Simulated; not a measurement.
## Formation energy and levels of the substitutional impurity Te_F in LiF (Fm-3m)

Aim: at which Fermi levels does Te_F in LiF (Fm-3m) change its charge? The model is a cell of 54 host atoms with 1 F taken out and 1 Te put in.

Program: an electronic-structure code. Level of theory: place-levels on PBEsol runs: charge-transition levels and formation energies with image-charge correction and potential alignment at the atomic sites; PAW set soft_1. Results are calculated unless marked as measured.

### Step 1. The starting structure

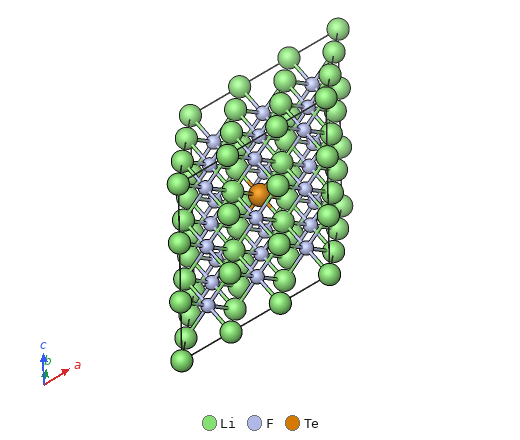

The starting structure, seen slightly off an axis (lithium green, fluorine light blue, tellurium orange). Bonds to atoms that aren't drawn are left out. Some periodic images of atoms are drawn too.

The cell holds 54 atoms: 27 Li, 26 F and 1 Te. Its edges and angles: a = 8.499 Å, b = 8.499 Å, c = 8.499 Å, α = 60.0°, β = 60.0°, γ = 60.0°. It derives from LiF (space group Fm-3m). Nearest the centre at fractional (0.500, 0.500, 0.500): Te28 at 0.00 Å, Li29 at 2.00 Å, Li35 at 2.00 Å, Li51 at 2.00 Å, Li47 at 2.00 Å, Li45 at 2.00 Å, Li33 at 2.00 Å, F12 at 2.83 Å.

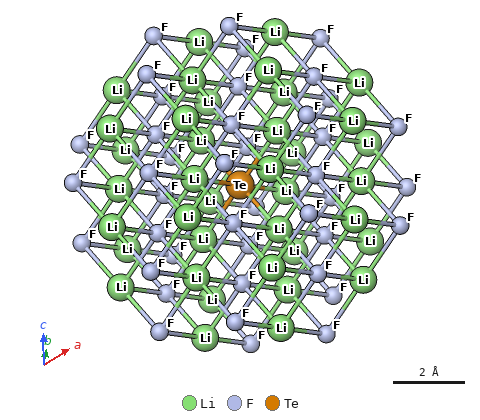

The atoms within 5 Å of the centre.

Screening for the image-charge correction: ε∞ = 2.09, ε0 = 9.46, from a response run on this crystal (DFPT, PBEsol) at that run's own cell.

The cell's shortest repeat is 8.5 Å.

### Step 2. Charge states

A transition level is the Fermi level at which two charge states cost the same, so each charge needs its own total energy, at its own relaxed structure.

Each atom starts 0.05 Å or so off its site in a random direction: a symmetric start keeps its symmetry, and would miss off-centre moves and Jahn–Teller distortions. Forces are taken at one point at (¼, ¼, ¼). The cell holds 1 electron more than the neutral one, with a uniform background that keeps it neutral on the whole.

The sampling was tested on the host first: at the k-points planned (1x1x1 shifted 0.25 0.25 0.25) its energy lies 0.006 eV an atom from the dense-mesh value, under the bound of 0.02 eV set for this test; that bounds the host's error, not the defect's.

One of the inputs; charge, spin and start change from state to state.

qm1.relax/input.yaml

```yaml
crystal:
  lattice:
    - [0.0, 6.00988155, 6.00988155]
    - [6.00988155, 0.0, 6.00988155]
    - [6.00988155, 6.00988155, 0.0]
  atoms:
    - { symbol: Li, position: [0.0, 0.0, 0.0] }
    - { symbol: F, position: [0.16666667, 0.16666667, 0.16666667] }
[... 7 atom lines left out ...]
    - { symbol: F, position: [0.16666667, 0.5, 0.5] }
[... 1 atom line left out ...]
    - { symbol: F, position: [0.16666667, 0.5, 0.83333333] }
[... 3 atom lines left out ...]
    - { symbol: F, position: [0.16666667, 0.83333333, 0.5] }
    - { symbol: Li, position: [0.0, 0.66666667, 0.66666667] }
[... 4 atom lines left out ...]
    - { symbol: F, position: [0.5, 0.16666667, 0.5] }
[... 1 atom line left out ...]
    - { symbol: F, position: [0.5, 0.16666667, 0.83333333] }
[... 1 atom line left out ...]
    - { symbol: F, position: [0.5, 0.5, 0.16666667] }
[... 1 atom line left out ...]
    - { symbol: Te, position: [0.5, 0.5, 0.5] }
    - { symbol: Li, position: [0.33333333, 0.33333333, 0.66666667] }
    - { symbol: F, position: [0.5, 0.5, 0.83333333] }
[... 1 atom line left out ...]
    - { symbol: F, position: [0.5, 0.83333333, 0.16666667] }
    - { symbol: Li, position: [0.33333333, 0.66666667, 0.33333333] }
    - { symbol: F, position: [0.5, 0.83333333, 0.5] }
    - { symbol: Li, position: [0.33333333, 0.66666667, 0.66666667] }
[... 4 atom lines left out ...]
    - { symbol: F, position: [0.83333333, 0.16666667, 0.5] }
[... 3 atom lines left out ...]
    - { symbol: F, position: [0.83333333, 0.5, 0.16666667] }
    - { symbol: Li, position: [0.66666667, 0.33333333, 0.33333333] }
    - { symbol: F, position: [0.83333333, 0.5, 0.5] }
    - { symbol: Li, position: [0.66666667, 0.33333333, 0.66666667] }
[... 3 atom lines left out ...]
    - { symbol: Li, position: [0.66666667, 0.66666667, 0.33333333] }
[... 2 atom lines left out ...]
    - { symbol: F, position: [0.83333333, 0.83333333, 0.83333333] }
  host:
    repeats: [3, 3, 3]
    atoms:
      - { symbol: Li, position: [0.0, 0.0, 0.0] }
      - { symbol: F, position: [0.5, 0.5, 0.5] }
total_charge: -1
basis:
  ecutwfc: 420
  xc_grid: 2
hamiltonian:
  xc: pbesol
  pseudopotentials: { kind: paw, paw: { folder: soft_1 }, xc_functional: pbe }
kpoints:
  mp_grid: { grid: [1, 1, 1], shift: [0.25, 0.25, 0.25] }
scf:
  occupations: { method: fixed }
  max_iter: 100
output:
  forces: true
  charged_corrections:
    epsilon: 2.09
    static_epsilon: 9.46
    defect_position: [0.5, 0.5, 0.5]
relax:
  f_tol: 0.02
  max_steps: 80
  random_displacement: { amplitude: 0.05, seed: 4285 }
checkpoint:
  write: "../qm1.relax.run"
  compress: false
  write_wavefunctions: true
  write_every: 100000
```

Run with:

```
dft run input.yaml --threads 4 --pin off --max-ram 7536MiB --backend cpu --events-out ev --progress --plain --runs-dir out
```

The relaxed structure is kept and the sampling changed to a 2×2×2 shifted mesh.

The run of this state that the levels use, under PBEsol:

qm1.point/input.yaml

```yaml
crystal:
  checkpoint: "../qm1.relax.run"
  host: checkpoint
total_charge: -1
basis:
  ecutwfc: 420
  xc_grid: 2
hamiltonian:
  xc: pbesol
  pseudopotentials: { kind: paw, paw: { folder: soft_1 }, xc_functional: pbe }
kpoints:
  mp_grid: { grid: [2, 2, 2], shift: [0.5, 0.5, 0.5] }
scf:
  occupations: { method: fermi_dirac, width: 0.01 }
  max_iter: 100
output:
  forces: true
  eigenvalues: true
  charged_corrections:
    epsilon: 2.09
    static_epsilon: 9.46
    defect_position: [0.5, 0.5, 0.5]
  eigenstates: { localisation: true }
  populations: true
  band_densities: [{ bands: [v1, v1] }, { bands: [c1, c1] }]
  write_density: true
  write_potential: true
  volumetric_format: npy
  elf: true
checkpoint:
  read: "../qm1.relax.run"
  write: "../qm1.point.run"
  compress: false
  write_wavefunctions: false
  write_every: 100000
```

Relaxations under PBEsol at one point at (¼, ¼, ¼); times on 4 threads of Arm Neoverse V1, shared host:

```tsv
charge	moment (μB)	occupations	outcome	steps	largest displacement against the far atoms (Å)	time
−1	0	fixed	converged	13	0.70	47 s
0	1	fixed	converged	16	0.65	2.9 min
+1	0	fixed	not converged	-	-	23 s
+1	0	fermi-dirac	converged	19	0.51	97 s
+1	2	fixed	converged	9	0.45	90 s
```

Single points under PBEsol at a 2×2×2 shifted mesh; times on 4 threads of Arm Neoverse V1, shared host:

```tsv
charge	moment (μB)	occupations	outcome	time
−1	0	fermi-dirac	converged	28 s
0	1	fermi-dirac	converged	65 s
+1	0	fermi-dirac	converged	28 s
+1	2	fermi-dirac	converged	68 s
```

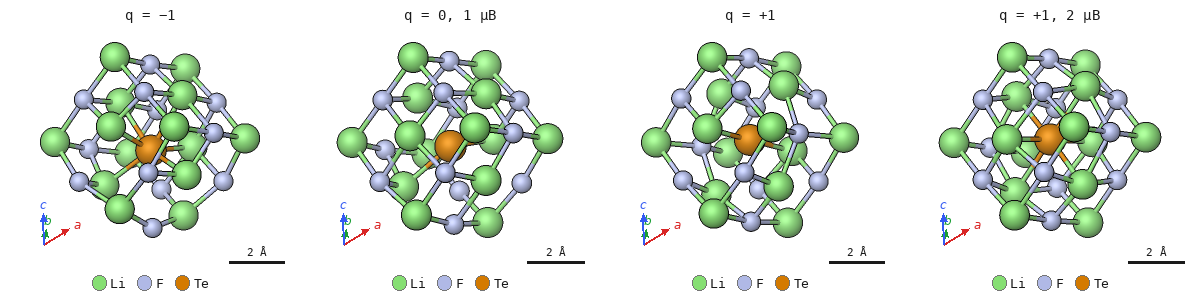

The structures near the centre after relaxation with PBEsol, by charge.

Distances (Å) from Te28 to the nearest atoms after relaxation with PBEsol:

```tsv
charge	moment (μB)	1.	2.	3.	4.	5.	6.
−1	0	Li 2.30	Li 2.30	Li 2.35	Li 2.36	Li 2.42	Li 2.42
0	1	Li 2.33	Li 2.34	Li 2.35	Li 2.40	Li 2.41	Li 2.43
+1	0	F 2.33	F 2.33	Li 2.38	Li 2.39	Li 2.39	Li 2.39
+1	2	Li 2.39	Li 2.39	Li 2.39	Li 2.40	Li 2.40	Li 2.41
```

### Step 3. Placing the levels, PBEsol

A charged cell interacts with its images and the background, and its potential has another zero than the host's. place-levels removes the first by a point-charge model, screened by the static dielectric constant since the ions have relaxed around the charge, and the second by comparing potentials at atoms far from the defect.

The host is a run of the defect-free crystal in the same cutoffs, grids and k-points, so that basis and sampling errors cancel in part in the differences. The host is run in a cell of 2 atoms on a matching mesh. Its band edges are searched through the zone by a band path, so the gap is smaller than, or equal to, that on the mesh. Chemical potentials are energies per atom of F (F2 molecule) and Te (trigonal tellurium), run with the same functional and cutoff.

levels.point.yaml

```yaml
host:
  run: host.point.run
states: [qm1.point.run, q0_M1.point.run, qp1.point.run, qp1_M2.point.run]
geometry_from:
  qm1.point.run: qm1.relax.run
  q0_M1.point.run: q0_M1.relax.run
  qp1.point.run: qp1.relax_smeared.run
  qp1_M2.point.run: qp1_M2.relax.run
chemical_potentials:
  F:
    energy: -797.650638
    dataset: "<sha256 of the dataset>"
  Te:
    energy: -6901.600714
    dataset: <sha256 of the dataset>
epsilon: 2.09
static_epsilon: 9.46
vertical:
  - { from: qm1.point.run, to: qm1.point_neutral.run }
  - { from: qp1.point.run, to: qp1.point_neutral.run }
  - { from: qp1_M2.point.run, to: qp1_M2.point_neutral.run }
```

Run with:

```
dft place-levels levels.point.yaml -- --threads 4 --pin off --max-ram 7536MiB
```

Numbers of over 12 decimals in the logs are rounded to 6 here.

The program printed:

```text
[... repeated set-up lines and file paths are left out, and long positions are rounded to six places ...]
(+1/0) 3.526 eV above the valence edge, 5.532 eV under the conduction edge
(0/-1) 4.704 eV above the valence edge, 4.353 eV under the conduction edge
formation energy of charge +1: +7.987 eV with the Fermi level at the valence edge
formation energy of charge 0: +11.513 eV with the Fermi level at the valence edge
formation energy of charge -1: +16.217 eV with the Fermi level at the valence edge
vertical -1 to 0: no energy, since no alignment is typed
  the change from vertical[0].from (qm1.point.run) to vertical[0].to (qm1.point_neutral.run): by its potential at epsilon 2.09 it stands at 0.497 0.500 0.456, with an rms radius of about 1.6 Å (0.9 0.9 1.1 Å across the planes of the cell's vectors); [...]
vertical +1 to 0: no energy, since no alignment is typed
  the change from vertical[1].from (qp1.point.run) to vertical[1].to (qp1.point_neutral.run): by its potential at epsilon 2.09 it stands at 0.499 0.499 0.500, with an rms radius of about 2.1 Å (1.4 1.4 0.6 Å across the planes of the cell's vectors); [...]
vertical +1 to 0: no energy, since no alignment is typed
  the change from vertical[2].from (qp1_M2.point.run) to vertical[2].to (qp1_M2.point_neutral.run): by its potential at epsilon 2.09 it stands at 0.501 0.497 0.503, with an rms radius of about 1.8 Å (1.0 1.1 1.1 Å across the planes of the cell's vectors); [...]
  edges by pbesol, gap 9.057 eV; the host is sampled to repeats of 17.00 Å
  the defect's cells are sampled to repeats of 17.00 Å, like sampling
  charge +1: -33274.1137 eV with its correction of +1.102 eV, at epsilon 9.46, aligned at sites: +0.8116 eV, mean over 21 atomic sites at or beyond 4.25 Å from the defect at [0.5000, 0.5000, 0.5000], with +0.000000 for the charge's moments and without [...]
  charge 0: +0.000 eV for its dipole among its images, +0.145 omitted
  charge -1: -33263.8906 eV with its correction of -0.478 eV, at epsilon 9.46, aligned at sites: +0.7679 eV, mean over 21 atomic sites at or beyond 4.25 Å from the defect at [0.5000, 0.5000, 0.5000], with -0.000000 for the charge's moments and without [...]
  charge +1: states[2] (qp1.point.run) stands 0.007 eV higher, with a moment of 0.00 μB against 2.00
  of states[3] (qp1_M2.point.run): its alignment with the host at atomic sites is doubtful: the cell is too small to show whether the defect's potential has decayed: take a larger one
  of states[1] (q0_M1.point.run): its alignment with the host at atomic sites is doubtful: the cell is too small to show whether the defect's potential has decayed: take a larger one; [...]
  of states[0] (qm1.point.run): its alignment with the host at atomic sites is doubtful: the cell is too small to show whether the defect's potential has decayed: take a larger one; [...]
  of states[2] (qp1.point.run): it parts from the run at its places by a charge that spreads by about 1.4 Å along one vector (1.2 Å or more is wide), by its potential at epsilon 2.09, taken for that of held ions (one typed too small widens it), where the cell [...]
  vertical[0].to (qm1.point_neutral.run): levels filled in part (TS 0.011 eV): its energy is of no whole electron's
  of vertical[1].from (qp1.point.run): it parts from the run at its places by a charge that spreads by about 1.4 Å along one vector (1.2 Å or more is wide), by its potential at epsilon 2.09, taken for that of held ions (one typed too small widens it), where [...]
  vertical[2].to (qp1_M2.point_neutral.run): levels filled in part (TS 0.005 eV): its energy is of no whole electron's
  of vertical[2].to (qp1_M2.point_neutral.run): it set out from the moments of a save, which an earlier run chose (saved_moments_taken)
```

Run time: 0.47 s. Hardware: 4 threads of Arm Neoverse V1, shared host.

Levels between the charges placed, in eV above the valence top:

```tsv
	gap (eV)	(+1/0)	(0/−1)
PBEsol	9.06	3.53	4.70
```

Corrections by state:

```tsv
charge	moment (μB)	image terms and alignment (eV)	band filling (eV)	ε used	over the lowest of its charge, as the program ranks them, band filling apart (eV)
+1	2.0	1.102	-	9.46	0.000
0	1.0	0.000	-	-	0.000
−1	0.0	-0.478	-	9.46	0.000
+1	0.0	1.048	-	9.46	0.007
```

The charged structures listed were also run neutral, and place-levels reads from each pair, by the potential or the spins, how wide the charge is by which they differ; that can be the carrier of either run.

```tsv
charge	rms radius (Å)	spread where it is widest against the cell (Å)	wide from (Å)	reading
+1	1.8	1.06	1.20	narrow
−1	1.6	1.07	1.20	narrow
```

The neutral runs of these pairs need not share the spin of the lowest neutral state, and very wide values only mean spread over the cell.

From the program's caveats on the states, each cut to its opening words:

- charge +1 (2 μB), 0 (1 μB), −1, +1: its alignment with the host at atomic sites is doubtful: the cell is too small to show whether the defect's potential has decayed: take a larger one
- charge 0 (1 μB): the far atoms show a dipole or second moment of the defect's charge, for which the correction takes or leaves out 0.145 eV: further moments aren't read, and [...]
- charge −1: the far atoms show a dipole or second moment of the defect's charge, for which the correction takes or leaves out 0.485 eV: further moments aren't read, and [...]
- charge +1: it parts from the run at its places by a charge that spreads by about 1.4 Å along one vector (1.2 Å or more is wide), by its potential at epsilon 2.09, taken [...]

The host's formation energy from the elements is -2.957 eV per atom; it sets how far the chemical potentials can move.

Limit set by the element alone; other compounds of these elements are not counted. Chemical potentials from the elements' reference states: F 0.00 eV, Li -5.91 eV, Te 0.00 eV. Formation energies (F-rich), with the Fermi level at the valence top and at the conduction bottom (gap 9.06 eV):

```tsv
charge	at valence top (eV)	at conduction bottom (eV)	correction included (eV)
+1	7.99	17.04	1.10
0	11.51	11.51	0.00
−1	16.22	7.16	-0.48
```

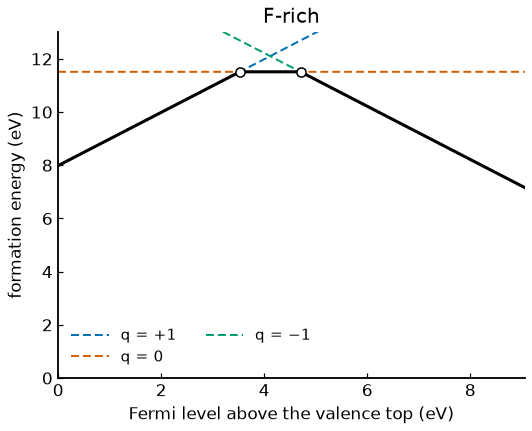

Formation energy against Fermi level; the thick line follows the lowest charge state and circles mark the transition levels.

Limit set by the element alone; other compounds of these elements are not counted. Chemical potentials from the elements' reference states: Li 0.00 eV, F -5.91 eV, Te 0.00 eV. Formation energy by charge state (Li-rich; gap 9.06 eV):

```tsv
charge	at valence top (eV)	at conduction bottom (eV)	correction included (eV)
+1	2.07	11.13	1.10
0	5.60	5.60	0.00
−1	10.30	1.25	-0.48
```

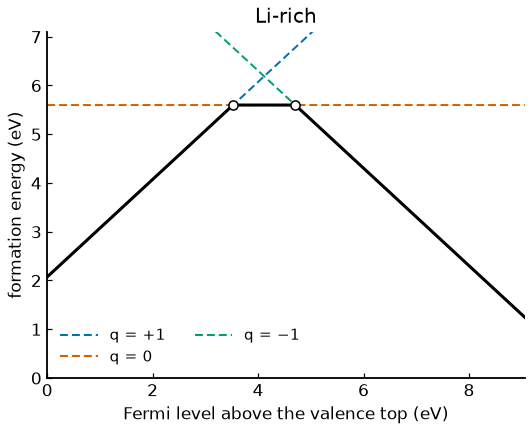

Formation energy against Fermi level; the thick line follows the lowest charge state and circles mark the transition levels.

### Step 4. Summary of results

```yaml
gap_of_the_host: 9.06 eV (PBEsol)
level_plus_1_over_0: 3.53 eV above the valence top
level_0_minus_1: 4.70 eV above the valence top
lowest_of_the_charges_placed_just_above_the_valence_top_0p02_ev: +1
lowest_of_the_charges_placed_just_below_the_conduction_bottom_0p02_ev: −1
lowest_formation_energy_at_mid_gap_of_the_charges_run_f_rich: 11.51 eV
lowest_formation_energy_at_mid_gap_of_the_charges_run_li_rich: 5.60 eV
```

**Reading.** Of the charges placed (−1, 0 and +1), the lowest changes at 3.53 eV (+1/0) and 4.70 eV (0/−1) above the valence top, in a gap of 9.06 eV. Charges above +1 and below −1 were not placed, so these runs say nothing of levels that involve them. States placed: +1 at 2 μB and 0 μB; 0 at 1 μB; −1 at 0 μB. Other spin states or structures, where not listed, weren't placed. Te is taken at its element; compounds, which aren't counted here, bound the chemical potentials and would shift these formation energies. The program doubts the alignment of potentials for at least one state, a sign that the cell is small. Keep in mind: the images are only 8.5 Å apart; PBEsol makes the gap too small and tends to spread out bound carriers; where a gas molecule sets a chemical potential or the host's formation energy, its binding is uncorrected; spin–orbit coupling, which can matter with heavy atoms, is left out.

[Logs are printed without paths, hosts, clocks, repeated set-up lines and the standing remarks that a program may print on its own settings, such as how far it seeks lower states.]

[Hosts, paths, dates, database ids (printed as entryN), source tags and the programs' standing remarks are cut or masked in the printed files.]

[Where a table of states has a column of steps, it counts the stored structures, which are thinned; the runs took as many ionic steps or more.]

[A defect's name tells the site on which it was built; relaxed atoms can leave that site.]

[For some hosts the program warned that the k-mesh of the response run may be too coarse for force constants and the static dielectric constant; such warnings are not shown here.]
